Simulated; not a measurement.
# TiPd (Pm-3m): Grüneisen parameters

Aim: how the phonons of TiPd (Pm-3m) shift with volume, and the thermal expansion that follows.

Method: DFT PBEsol, scalar-relativistic, plane waves, PAW; PAW set soft_1.

## (1) Set-up

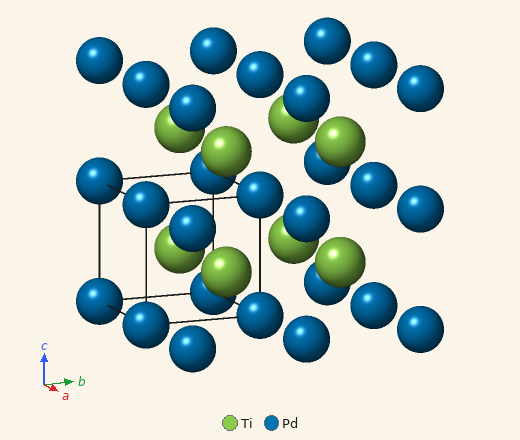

Start, viewed slightly off an axis; titanium green, palladium blue. 2×2×2 cells are drawn. Some periodic images of atoms are drawn too.

## (2) The dispersion

The cell comes from relaxations at this level that are not shown. Stability and thermal properties need the whole zone. Linear response on a 4×4×4 q mesh gives force constants as far as a supercell of that size would.

Input file input.yaml:

```yaml
crystal:
  lattice:
    - [3.1319259469, 0.0, 0.0]
    - [0.0, 3.1319259469, 0.0]
    - [0.0, 0.0, 3.1319259469]
  atoms:
    - { symbol: Ti, position: [0.5, 0.5, 0.5] }
    - { symbol: Pd, position: [0.0, 0.0, 0.0] }
kpoints:
  mp_grid: { grid: [16, 16, 16] }
hamiltonian:
  xc: pbesol
  pseudopotentials: { kind: paw, paw: { folder: soft_1 }, xc_functional: pbe }
scf:
  occupations: { method: methfessel_paxton, width: 0.2 }
output:
  eigenvalues: true
phonons:
  method: dfpt
  qmesh: [4, 4, 4]
  temperatures: { t_max: 1000, t_step: 50 }
  qpath:
    path:
      - [[0.0, 0.0, 0.0], [0.0, 0.5, 0.0], [0.5, 0.5, 0.0], [0.0, 0.0, 0.0], [0.5, 0.5, 0.5], [0.0, 0.5, 0.0]]
      - [[0.5, 0.5, 0.5], [0.5, 0.5, 0.0]]
    npoints: 10
```

The run is started by

```sh
$ dft run input.yaml --threads 4 --pin off --max-ram 10240MiB --backend cpu --events-out ev --progress --plain --runs-dir out
```

Numbers of over 12 decimals in the logs are rounded to 6 here.

Log:

```text
Engine: dft, aarch64-unknown-linux-gnu
Pseudopotentials: kind: paw
Pseudopotential: Ti, paw, valence charge 12, recommended cutoff 420 eV (normal), soft_1/Ti.paw
Pseudopotential: Pd, paw, valence charge 18, recommended cutoff 420 eV (normal), soft_1/Pd.paw
Functional definition: PBEsol
  exchange = pbesol_x
  correlation = pbesol_c
Crystal: 2 atoms, lattice volume = 30.721 Å³
Basis set: ecut = 420 eV, 619 PW (Γ), exchange–correlation on 48×48×48 points (8 copies of the dense FFT grid, shifted against one another)
Bands: 19, of which v1, the nominal top of the filled ones, is band 15 counted from 1 (14 counted from 0)
Symmetry: 48 space group operations
k-points: 165 of 4096
Non-local potential: Ti, projectors of the file, l = 0: 3, l = 1: 2, l = 2: 3, l = 3: 1
Non-local potential: Pd, projectors of the file, l = 0: 2, l = 1: 2, l = 2: 2, l = 3: 1
PAW form: soft (Blöchl's): semilocal exchange-correlation on the pseudo side does not see the compensation charge
PAW frozen core: Ti, regenerated for the run's functional, and the local potential with it (the file was generated under x = pbe(κ = 0.804, μ = 0.219515), c = pbe(β = 0.066725))
PAW frozen core: Pd, regenerated for the run's functional, and the local potential with it (the file was generated under x = pbe(κ = 0.804, μ = 0.219515), c = pbe(β = 0.066725))
PAW one-centre angular grid: Ti, 590 points (default); XC on 64 Gauss nodes
PAW one-centre angular grid: Pd, 590 points (default); XC on 64 Gauss nodes
Initial density: superposition of atomic densities (chi_scale 0.1, normalization cell, long waves kept (reshape's long-wave potential 0.00 eV rms))
Initial wavefunctions: pseudopotential atomic-orbital guess
Functional: x = pbesol(κ = 0.804, μ = 0.123457), c = pbesol(β = 0.046)
SCF iter   1: F=—  HF=-9396.319330 eV  |F-HF|=—  |Δ(HF+E_count)|=         —  Δρ=6.30e-1  dr2=2.03e2  ethr=3.10e-3  ⟨swp⟩=5.0  Hψ=27094  notcnv=0
automatic band count: the SCF goes on with 23 bands, as 19 were too few: they end inside the smearing window of the response
preconditioner: auto → none  [metal: Δε(μ)=0.005 eV  Ē_g=7.869 eV  σ=0.200 eV  W_gap=0.02  n_scr=6 (ndim 8)  ℏωp=25.1 eV  f_vac=0.000  D(μ)=5.75/eV (n_scr^D=92)  sad-step TF]
SCF iter   2: F=—  HF=-9389.835323 eV  |F-HF|=—  |Δ(HF+E_count)|=    6.48e0  S|Δr|=    0.00e0  Δρ=5.09e-1  dr2=1.36e2  ethr=3.10e-3  ⟨swp⟩=2.0  Hψ=8390  notcnv=0  defer=194
SCF iter   3: F=—  HF=-9381.666166 eV  |F-HF|=—  |Δ(HF+E_count)|=    8.17e0  S|Δr|=    0.00e0  Δρ=6.41e-2  dr2=6.32e-1  ethr=3.10e-3  ⟨swp⟩=3.4  Hψ=8307  notcnv=0  defer=192
SCF iter   4: F=—  HF=-9381.601742 eV  |F-HF|=—  |Δ(HF+E_count)|=   6.44e-2  S|Δr|=    0.00e0  Δρ=2.71e-2  dr2=2.92e-1  ethr=2.11e-3  ⟨swp⟩=3.0  Hψ=8499  notcnv=0  defer=225
SCF iter   5: F=—  HF=-9381.570008 eV  |F-HF|=—  |Δ(HF+E_count)|=   3.17e-2  S|Δr|=    0.00e0  Δρ=7.72e-3  dr2=3.26e-2  ethr=9.75e-4  ⟨swp⟩=2.0  Hψ=4232  notcnv=0  defer=225
SCF iter   6: F=—  HF=-9381.567053 eV  |F-HF|=—  |Δ(HF+E_count)|=   2.96e-3  S|Δr|=    0.00e0  Δρ=5.08e-3  dr2=1.18e-2  ethr=1.09e-4  ⟨swp⟩=1.1  Hψ=3658  notcnv=0  defer=225
SCF iter   7: F=—  HF=-9381.565683 eV  |F-HF|=—  |Δ(HF+E_count)|=   1.37e-3  S|Δr|=    0.00e0  Δρ=9.58e-4  dr2=4.93e-4  ethr=3.92e-5  ⟨swp⟩=1.0  Hψ=3638  notcnv=0  defer=225
SCF iter   8: F=—  HF=-9381.565625 eV  |F-HF|=—  |Δ(HF+E_count)|=   5.83e-5  S|Δr|=    0.00e0  Δρ=1.67e-4  dr2=1.44e-5  ethr=1.64e-6  ⟨swp⟩=1.3  Hψ=3937  notcnv=0  defer=224
SCF iter   9: F=—  HF=-9381.565628 eV  |F-HF|=—  |Δ(HF+E_count)|=   3.58e-6  S|Δr|=    0.00e0  Δρ=3.80e-5  dr2=7.53e-7  ethr=4.80e-8  ⟨swp⟩=1.2  Hψ=3631  notcnv=0  defer=224
SCF iter  10: F=—  HF=-9381.565627 eV  |F-HF|=—  |Δ(HF+E_count)|=   1.34e-6  S|Δr|=    0.00e0  Δρ=3.39e-7  dr2=4.21e-11  ethr=2.51e-9  ⟨swp⟩=1.5  Hψ=3769  notcnv=0  defer=224
SCF iter  11: F=—  HF=-9381.565627 eV  |F-HF|=—  |Δ(HF+E_count)|=   1.07e-9  S|Δr|=    0.00e0  Δρ=2.84e-7  dr2=3.50e-11  ethr=1.00e-12  ⟨swp⟩=10.7  Hψ=18865  notcnv=0
SCF iter  12: F=-9381.565627 eV  HF=-9381.565627 eV  |F-HF|=1.82e-12  |Δ(HF+E_count)|=  1.82e-12  S|Δr|=    0.00e0  Δρ=9.89e-8  dr2=4.42e-12  ethr=1.00e-12  ⟨swp⟩=3.1  Hψ=12396  notcnv=0
SCF 1 converged in 12 iterations: F = -9381.565627 eV  dr2 = 4.42e-12
  greatest PAW one-centre occupation: 0.999 electrons in one spin orbital (limit 2), on the Pd atom at site 1 (counted from 0), in its partial waves of l = 0
Initial density: read from a saved state, or passed on in memory by an earlier SCF of this step, an earlier step, the calling program or the single point that the run made first
iter 1 solved again at ethr=9.75e-9 eV; its pass at ethr=3.10e-3 eV (dr2=2.93e-6 eV) is discarded
SCF iter   1: F=—  HF=-9381.565627 eV  |F-HF|=—  |Δ(HF+E_count)|=         —  Δρ=2.60e-7  dr2=3.15e-11  ethr=9.75e-9  ⟨swp⟩=2.8  Hψ=21142  notcnv=0
eigensolver tolerance schedule: the retry pair's looser diagonalisation over-reported the residual by 92755.55 of it (diagonalisation noise at 0.41 of the residual, at the tolerance the schedule requests for it); recorded, not acted on — ethr = c·dr2/N_el stays at c = 1.0e-1
preconditioner: auto → none  [metal: Δε(μ)=0.014 eV  Ē_g=4.765 eV  σ=0.200 eV  W_gap=0.06  n_scr=6 (ndim 8)  ℏωp=25.1 eV  f_vac=0.000  D(μ)=3.19/eV (n_scr^D=32)]
SCF iter   2: F=-9381.565627 eV  HF=-9381.565627 eV  |F-HF|=5.46e-12  |Δ(HF+E_count)|=   2.97e-9  S|Δr|=    0.00e0  Δρ=1.13e-7  dr2=4.61e-12  ethr=1.00e-12  ⟨swp⟩=1.7  Hψ=9967  notcnv=0
SCF 2 converged in 2 iterations: F = -9381.565627 eV  dr2 = 4.61e-12
phonons: the bands overlap, so this run is a metal and interpolates without the dipole-dipole term. If the crystal is really an insulator or semiconductor, its LO-TO splitting is missing
NSCF: frozen V_eff on 165 k-points
WARN: eigensolver did not converge in 8 slots of this pass, the one above among them; of largest residual over every band (k=82): 1 band(s) unlocked (lowest unlocked band 22, counted from 0; max residual 6.38e-5 eV among the unlocked bands, 6.38e-5 eV over every band); of lowest unlocked band (k=1): band 22
NSCF: frozen V_eff on 405 k-points
DFPT response loops at q = (0, 0, 0) (fractional): preconditioner auto → Kerker (q_TF=auto, 2.718 Å⁻¹) (partly filled bands, converged f_vac=0.000); β = 1.00, the filter's whole step (`scf.mixing.beta` (0.50) is not read by the response loops under this deck's `scf.mixing.preconditioner`; to damp them name `kerker` or `kerker_dos`, under which they read `scf.mixing.beta`, and type it under 1.00, their step now; both keys bind the ground state too); Broyden in place of MSR1
NSCF: frozen V_eff on 2592 k-points
DFPT response loops at q = (0, 0, 0.25) (fractional): mixed as the last ones told, above
NSCF: frozen V_eff on 1458 k-points
DFPT response loops at q = (0, 0, -0.5) (fractional): mixed as the last ones told, above
NSCF: frozen V_eff on 4608 k-points
DFPT response loops at q = (0, 0.25, 0.25) (fractional): mixed as the last ones told, above
NSCF: frozen V_eff on 2592 k-points
DFPT response loops at q = (0, 0.25, -0.5) (fractional): mixed as the last ones told, above
NSCF: frozen V_eff on 1458 k-points
DFPT response loops at q = (0, -0.5, -0.5) (fractional): mixed as the last ones told, above
NSCF: frozen V_eff on 4352 k-points
DFPT response loops at q = (0.25, 0.25, 0.25) (fractional): mixed as the last ones told, above
NSCF: frozen V_eff on 4608 k-points
DFPT response loops at q = (0.25, 0.25, -0.5) (fractional): mixed as the last ones told, above
NSCF: frozen V_eff on 2592 k-points
DFPT response loops at q = (0.25, -0.5, -0.5) (fractional): mixed as the last ones told, above
NSCF: frozen V_eff on 810 k-points
DFPT response loops at q = (-0.5, -0.5, -0.5) (fractional): mixed as the last ones told, above
SCF converged after 12 iterations
Stability not checked: this state was not tested for a lower state beside it, because cold or Methfessel-Paxton smearing, or corrected tetrahedra, fill the levels in a way that the test cannot read (fill_not_monotonic; see scf.lower_state_search)
Free energy (F): -9381.565627 eV
Harris-Foulkes:  -9381.565627 eV  (|F-HF|=1.82e-12)
Internal energy: -9381.564224 eV  (E = F + TS)
E sigma→0 (E₀):  -9381.565276 eV
Entropy (-TS):   -0.001403 eV (-0.702 meV/atom)
Fermi energy:    17.646558 eV
--- Per-component energies (eV) ---
  E_band       = -310.273111
  E_kinetic    = 729.711608
  E_local      = -2806.277341  (includes V_loc(G=0)·N_el)
  E_nonlocal   = 431.558650
  E_hartree    = 1127.213048
  E_xc         = -254.281186
  E_vxc        = -321.510617  (∫ρ·V_xc dr)
  E_paw        = -4760.988704  (= ΣΔE_a)
  E_vpaw       = -598.181569  (= ΣTr[D̂ρ^β])
  E_aug_tail   = 0.000150  (compensation charges beyond the density's cutoff)
  E_ewald      = -3848.942359
  E_core_change = 0.441910  (= ΣΔE_core)
  E_smearing   = -0.001403  (= −TS)
  E_closure    = -0.000000  (closes the sum)
  Σ components = -9381.565627   (vs F -9381.565627, Δ=0.00e0)
--- Band table (eV; the first three rows and the last of 165) ---
  k-point 0: bands = [... 11 lower, 14.4902, 14.4902, 14.4902, 18.1162, 18.1162, 19.9041, 19.9041, 19.9041, ... 4 higher]
  k-point 1: bands = [... 11 lower, 14.4772, 14.4772, 14.5044, 18.0698, 18.1332, 19.7977, 19.7977, 19.8806, ... 4 higher]
  k-point 2: bands = [... 11 lower, 14.4407, 14.4407, 14.5457, 17.9353, 18.1771, 19.5211, 19.5211, 19.8131, ... 4 higher]
  k-point 164: bands = [... 11 lower, 15.7014, 15.7014, 15.8320, 15.8320, 15.8320, 20.1053, 20.1053, 24.6982, ... 4 higher]
--- Phonons (Γ-DFPT): 2 representative perturbations + reference (Σ response iterations 7) ---
  ASR residual: 1.083e-4 → 0.000e0 eV/Å²; symmetrization residual: 5.378e-7 eV/Å²
  ASR residual per site (eV/Å²): 1.55e-5 1.08e-4
  Γ frequencies (cm⁻¹): 0.00 0.00 0.00 175.25 175.25 175.25
--- Phonons (arbitrary-q DFPT): 10 irreducible q on the 4×4×4 mesh ---
  q = [0.0000, 0.0000, 0.0000] (star 1, of the zone-centre solve; hermiticity 2.88e-7, symmetrization 3.75e-12): -0.00 -0.00 0.00 175.25 175.25 175.25
  q = [0.0000, 0.0000, 0.2500] (star 6, 4 solved perturbations in 4032 linear systems a pass and spin channel, the states on 1296 of 4096 k-point pairs; hermiticity 3.79e-7, symmetrization 7.14e-13): 54.46 54.46 70.66 171.48 171.48 181.88
  q = [0.0000, 0.0000, -0.5000] (star 3, 4 solved perturbations in 2268 linear systems a pass and spin channel, the states on 729 of 4096 k-point pairs; hermiticity 1.90e-13, symmetrization 1.16e-12): 78.08 84.52 84.52 166.84 166.84 242.76
  q = [0.0000, 0.2500, 0.2500] (star 12, 4 solved perturbations in 7056 linear systems a pass and spin channel, the states on 2304 of 4096 k-point pairs; hermiticity 4.48e-7, symmetrization 2.37e-13): -67.04 23.81 66.76 160.76 189.73 190.43
  q = [0.0000, 0.2500, -0.5000] (star 12, 6 solved perturbations on 1296 of 4096 k-point pairs; hermiticity 2.48e-7, symmetrization 5.58e-14): -65.66 -44.35 72.14 160.16 199.64 245.20
  q = [0.0000, -0.5000, -0.5000] (star 3, 4 solved perturbations in 2268 linear systems a pass and spin channel, the states on 729 of 4096 k-point pairs; hermiticity 8.01e-8, symmetrization 3.75e-13): -84.76 -84.76 42.84 158.08 238.28 238.28
  q = [0.2500, 0.2500, 0.2500] (star 8, 2 solved perturbations on 2176 of 4096 k-point pairs; hermiticity 8.55e-7, symmetrization 5.74e-12): -86.62 -23.33 -23.33 181.48 181.48 192.24
  q = [0.2500, 0.2500, -0.5000] (star 12, 4 solved perturbations in 7056 linear systems a pass and spin channel, the states on 2304 of 4096 k-point pairs; hermiticity 1.55e-7, symmetrization 1.52e-12): -74.14 -52.53 64.31 174.87 184.75 237.42
  q = [0.2500, -0.5000, -0.5000] (star 6, 4 solved perturbations in 4032 linear systems a pass and spin channel, the states on 1296 of 4096 k-point pairs; hermiticity 4.29e-7, symmetrization 1.77e-13): -45.38 -45.38 45.10 161.14 228.20 228.20
  q = [-0.5000, -0.5000, -0.5000] (star 1, 2 solved perturbations on 405 of 4096 k-point pairs; hermiticity 7.98e-13, symmetrization 7.42e-12): 50.69 50.69 50.69 210.38 210.38 210.38
  sum rule: each row above includes the acoustic sum rule's correction from the zone centre's row sums; it moved no ω² by more than (0.53 cm⁻¹)²
  mesh force constants: q→R imaginary residual 4.00e-18; ASR residual 1.083e-4 → 0.000e0 eV/Å²; symmetrization residual 2.442e-15 eV/Å²
  interpolated dispersion: 62 rows × 6 modes
  density of states and harmonic sums: on the 20×20×20 q-mesh, interpolated from the force constants of a 4×4×4 supercell (no non-analytic term)
  largest difference from the sums on the solved wave vectors: F 3.47e-2 eV, S 4.48e-5 and C_V 1.04e-5 eV/K
  zero-point energy: 0.040899 eV/cell   skipped modes (ω ≤ 0): 410, of them read as no rigid motion or as one in doubt: 407 (1.523e0 modes/cell left out, lowest -89.90 cm⁻¹)   left out of the sums: 2.54e-1 of the cell's modes: C_V's classical limit lies that fraction below 3 k_B per atom; for a crystal, a wire or a layer, F and S can be off by more, and a phonons.interpolated_qmesh denser along its periods is the remedy for the sampling
```

Run time: 11 min. Hardware: 4 threads of Arm Neoverse V1, shared host; peak memory 3.7 GiB.

Numbers from this step:

- volume per atom: 15.36 Å³
- gap on the k-mesh: 0 eV
- sum-rule residual before enforcement: 1.08e-4 eV/Å²
- lowest frequency on the path: -89.04 cm⁻¹
- point group: m-3m
- highest frequency on the path or at a solved wavevector: 245.6 cm⁻¹
- highest optical mode at the zone centre (no LO-TO term): 175.2 cm⁻¹
- lowest optical zone-centre mode: 175.2 cm⁻¹
- lowest mode on the q mesh (acoustic modes at Γ apart): -86.62 cm⁻¹

Frequencies (cm⁻¹) solved at each irreducible wavevector; negative means imaginary. Frequencies by wavevector, by row:

| q in reciprocal lattice units | star | mode 1 | mode 2 | mode 3 | mode 4 | mode 5 | mode 6 |
| --- | --- | --- | --- | --- | --- | --- | --- |
| 0 0 0 | 1 | 0 | 0 | 0 | 175.2 | 175.2 | 175.2 |
| 0 0 0.25 | 6 | 54.5 | 54.5 | 70.7 | 171.5 | 171.5 | 181.9 |
| 0 0 -0.5 | 3 | 78.1 | 84.5 | 84.5 | 166.8 | 166.8 | 242.8 |
| 0 0.25 0.25 | 12 | -67 | 23.8 | 66.8 | 160.8 | 189.7 | 190.4 |
| 0 0.25 -0.5 | 12 | -65.7 | -44.4 | 72.1 | 160.2 | 199.6 | 245.2 |
| 0 -0.5 -0.5 | 3 | -84.8 | -84.8 | 42.8 | 158.1 | 238.3 | 238.3 |
| 0.25 0.25 0.25 | 8 | -86.6 | -23.3 | -23.3 | 181.5 | 181.5 | 192.2 |
| 0.25 0.25 -0.5 | 12 | -74.1 | -52.5 | 64.3 | 174.9 | 184.8 | 237.4 |
| 0.25 -0.5 -0.5 | 6 | -45.4 | -45.4 | 45.1 | 161.1 | 228.2 | 228.2 |
| -0.5 -0.5 -0.5 | 1 | 50.7 | 50.7 | 50.7 | 210.4 | 210.4 | 210.4 |

Symmetry leaves 10 wavevectors to solve. The lowest mode among them, the acoustic zeros apart, lies at q = (0.25, 0.25, 0.25) and is imaginary, 86.6i cm⁻¹, so the energy falls along it.

## (3) Relaxing at another volume, volume ratio 0.97

The volume is scaled by 0.97 and held; symmetry leaves nothing to relax, so this is a single point. The modes can then be followed against volume.

input.yaml, the sections that differ from step 2:

```yaml
crystal:
  lattice:
    - [3.1002881682, 0.0, 0.0]
    - [0.0, 3.1002881682, 0.0]
    - [0.0, 0.0, 3.1002881682]
  atoms:
    - { symbol: Ti, position: [0.5, 0.5, 0.5] }
    - { symbol: Pd, position: [0.0, 0.0, 0.0] }
output:
  forces: true
  stress: true
  eigenvalues: true
# kpoints, hamiltonian, scf: as in step 2
# phonons: removed
```

Log:

```text
[...]
Crystal: 2 atoms, lattice volume = 29.799 Å³
Basis set: ecut = 420 eV, 587 PW (Γ), exchange–correlation on 48×48×48 points (8 copies of the dense FFT grid, shifted against one another)
Bands: 19, of which v1, the nominal top of the filled ones, is band 15 counted from 1 (14 counted from 0)
Symmetry: 48 space group operations
[...]
k-points: 165 of 4096
[...]
--- Band table (eV; the first three rows and the last of 165) ---
  k-point 0: bands = [... 11 lower, 15.0582, 15.0582, 15.0582, 18.8134, 18.8134, 20.6831, 20.6831, 20.6831]
  k-point 1: bands = [... 11 lower, 15.0448, 15.0448, 15.0731, 18.7638, 18.8315, 20.5703, 20.5703, 20.6581]
  k-point 2: bands = [... 11 lower, 15.0071, 15.0071, 15.1164, 18.6205, 18.8787, 20.2777, 20.2777, 20.5862]
  k-point 164: bands = [... 11 lower, 16.3283, 16.3283, 16.4248, 16.4248, 16.4248, 20.8895, 20.8895, 25.6102]
[key lines of the parts left out:]
SCF converged after 11 iterations
Free energy (F): -9381.550037 eV
Fermi energy:    18.325848 eV
P = ⅓ Tr σ = 5.5725 GPa (55.725 kbar)
```

Elapsed: 2.4 s, on 4 threads; peak memory 0.39 GiB.

This step gave:

```
pressure        : 5.573 GPa
volume per atom : 14.90 Å³
```

The run ends at a pressure of 5.57 GPa.

(Part 1 of 2 ends here.)

[Logs are printed without paths, hosts, clocks, repeated set-up lines and the standing remarks that a program may print on its own settings, such as how far it seeks lower states.]

[Hosts, paths, dates, database ids (printed as entryN), source tags and the programs' standing remarks are cut or masked in the printed files.]
